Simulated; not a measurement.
# Field-gradient calculation of FeB17N18 (charge −1) (part 1 of 4)

- system: FeB17N18 (defect cell, 36 atoms in the cell, total charge −1)
- method: DFT, PBE, plane waves, PAW, Ueff = 8 eV on Fe d, spin-polarised

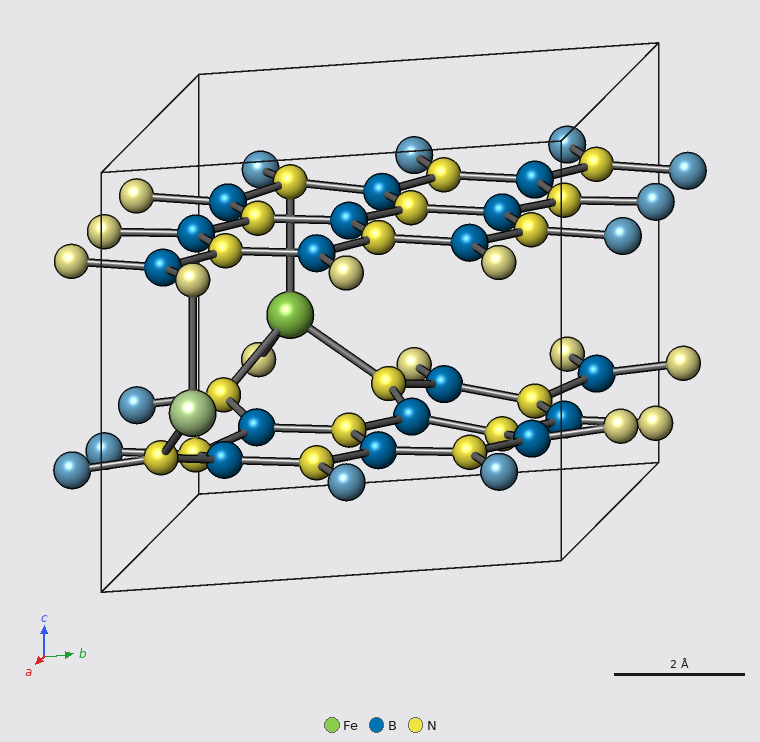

The structure (ball-and-stick view of the cell of the calculation, seen slightly off an axis; neighbours outside the cell are drawn fainter). An atom can appear more than once, as a periodic image.

Input:
```yaml
crystal:
  lattice:
    - [7.4947200001, 0.0, 0.0]
    - [-3.74736, 6.4906179143, 0.0]
    - [0.0, 0.0, 6.6357]
  atoms:
    - { symbol: Fe, position: [0.1111111111, 0.2222222222, 0.4361975264], spin: 4.0 }
    - { symbol: B, position: [0.1132085153, 0.5574109072, 0.2466284903] }
    - { symbol: B, position: [0.1132085153, 0.8891309415, 0.2466284903] }
    - { symbol: B, position: [0.4442023918, 0.220124818, 0.2466284903] }
    - { symbol: B, position: [0.4442023918, 0.5574109072, 0.2466284903] }
    - { symbol: B, position: [0.4444444444, 0.8888888889, 0.2146082204] }
    - { symbol: B, position: [0.7759224262, 0.220124818, 0.2466284903] }
    - { symbol: B, position: [0.7777777778, 0.5555555556, 0.2446133997] }
    - { symbol: B, position: [0.7759224262, 0.8891309415, 0.2466284903] }
    - { symbol: B, position: [0.2228674562, 0.1104658771, 0.7389747028] }
    - { symbol: B, position: [0.2228674562, 0.4457349124, 0.7389747028] }
    - { symbol: B, position: [0.2219044968, 0.7776189151, 0.742792371] }
    - { symbol: B, position: [0.5557144182, 0.1114288365, 0.742792371] }
    - { symbol: B, position: [0.5559469003, 0.4446401168, 0.748251733] }
    - { symbol: B, position: [0.5557144182, 0.7776189151, 0.742792371] }
    - { symbol: B, position: [0.8875984209, 0.1104658771, 0.7389747028] }
    - { symbol: B, position: [0.8886932165, 0.4446401168, 0.748251733] }
    - { symbol: B, position: [0.8886932165, 0.777386433, 0.748251733] }
    - { symbol: "N", position: [0.1111111111, 0.2222222222, 0.7533935595] }
    - { symbol: "N", position: [0.11050916, 0.5560255083, 0.7448454831] }
    - { symbol: "N", position: [0.11050916, 0.887816985, 0.7448454831] }
    - { symbol: "N", position: [0.4455163483, 0.2228241734, 0.7448454831] }
    - { symbol: "N", position: [0.4455163483, 0.5560255083, 0.7448454831] }
    - { symbol: "N", position: [0.4444444444, 0.8888888889, 0.7375161557] }
    - { symbol: "N", position: [0.7773078251, 0.2228241734, 0.7448454831] }
    - { symbol: "N", position: [0.7777777778, 0.5555555556, 0.7516587903] }
    - { symbol: "N", position: [0.7773078251, 0.887816985, 0.7448454831] }
    - { symbol: "N", position: [0.230859568, 0.1024737653, 0.2828129714] }
    - { symbol: "N", position: [0.230859568, 0.461719136, 0.2828129714] }
    - { symbol: "N", position: [0.2221730519, 0.7777531926, 0.2151436453] }
    - { symbol: "N", position: [0.5555801407, 0.1111602814, 0.2151436453] }
    - { symbol: "N", position: [0.5557381548, 0.4445357441, 0.2491087455] }
    - { symbol: "N", position: [0.5555801407, 0.7777531926, 0.2151436453] }
    - { symbol: "N", position: [0.8716141974, 0.1024737653, 0.2828129714] }
    - { symbol: "N", position: [0.8887975893, 0.4445357441, 0.2491087455] }
    - { symbol: "N", position: [0.8887975893, 0.7775951785, 0.2491087455] }
magnetization:
  spin_polarized: true
total_charge: -1
kpoints:
  mp_grid: { grid: [2, 2, 2] }
scf:
  occupations: { method: fermi_dirac, width: 0.01 }
  mixing: { algorithm: broyden, beta: 0.3, ndim: 8 }
hamiltonian:
  xc: pbe
  pseudopotentials: { kind: paw }
  hubbard: { sites: [{ species: Fe, l: d, u_eff: 8.0 }], double_counting: fll }
output:
  forces: true
  stress: true
  populations: true
  efg:
    quadrupole_moments_barn: { Fe: 0.16, B: 0.04059, "N": 0.02044 }
    contact_densities: true
```

Launched with:
```bash
dft run input.yaml --threads 4 --pin off --max-ram 8192MiB --backend cpu --events-out ev --progress --plain --runs-dir out
```

Log:
```
Fe: projections on atomic orbitals take those of the free atom [Ne] 3s2 3p6 3d6 4s2, of charge +0.00 (hamiltonian.pseudopotentials.projection_atoms); the dataset's partial waves leave at most 1.1e-6 of an orbital's norm unspanned inside its sphere
B: projections on atomic orbitals take those of the free atom [He] 2s2 2p1, of charge +0.00 (hamiltonian.pseudopotentials.projection_atoms); the dataset's partial waves leave at most 3.0e-9 of an orbital's norm unspanned inside its sphere
N: projections on atomic orbitals take those of the free atom [He] 2s2 2p3, of charge +0.00 (hamiltonian.pseudopotentials.projection_atoms); the dataset's partial waves leave at most 9.3e-9 of an orbital's norm unspanned inside its sphere
Engine: dft, aarch64-unknown-linux-gnu
Pseudopotentials: kind: paw
Pseudopotential: Fe, paw, valence charge 16, recommended cutoff 420 eV (normal), Fe.paw
Pseudopotential: B, paw, valence charge 3, recommended cutoff 420 eV (normal), B.paw
Pseudopotential: N, paw, valence charge 5, recommended cutoff 420 eV (normal), N.paw
Functional definition: PBE
  parameter kappa = 0.804
  parameter beta = 0.06672455060314922
  exchange = pbe_x(kappa = kappa, mu = beta*pi^2/3)
  correlation = pbe_c(beta = beta)
Crystal: 36 atoms, lattice volume = 322.796 Å³
Basis set: ecut = 420 eV, 6335 PW (Γ), exchange–correlation on 108×108×90 points (8 copies of the dense FFT grid, shifted against one another)
Bands: 117, of which v1, the nominal top of the filled ones, is band 79 counted from 1 (78 counted from 0)
Symmetry: 6 space group operations
Space group: P3m1 (ITA 156), of the structure as read, at distance tolerance 6.9e-5 Å
Magnetic group: BNS 156.49 (UNI 1279), of the structure as read, at distance tolerance 6.9e-5 Å
k-points: 4 of 8
Non-local potential: Fe, projectors of the file, l = 0: 3, l = 1: 2, l = 2: 3, l = 3: 1
Non-local potential: B, projectors of the file, l = 0: 2, l = 1: 2, l = 2: 1
Non-local potential: N, projectors of the file, l = 0: 2, l = 1: 2, l = 2: 1
PAW form: soft (Blöchl's): semilocal exchange-correlation on the pseudo side does not see the compensation charge
PAW one-centre angular grid: Fe, 590 points (default); XC on 64 Gauss nodes
PAW one-centre angular grid: B, 110 points (default); XC on 64 Gauss nodes
PAW one-centre angular grid: N, 110 points (default); XC on 64 Gauss nodes
Initial density: superposition of atomic densities (chi_scale 0.1, normalization cell, long waves kept (reshape's long-wave potential 0.29 eV rms))
Starting moments: Σ|m| = 4 μB on 1 of 36 sites
Initial wavefunctions: pseudopotential atomic-orbital guess
Functional: x = pbe(κ = 0.804, μ = 0.2195149727645171), c = pbe(β = 0.06672455060314922)
```

Time and hardware: the run behind this (36 atoms in its input) took 2.4 min (wall time) on 4 threads of Arm Neoverse V2, with a peak memory of 2.3 GiB. The host was shared, so the time is rough. The program was a development build.
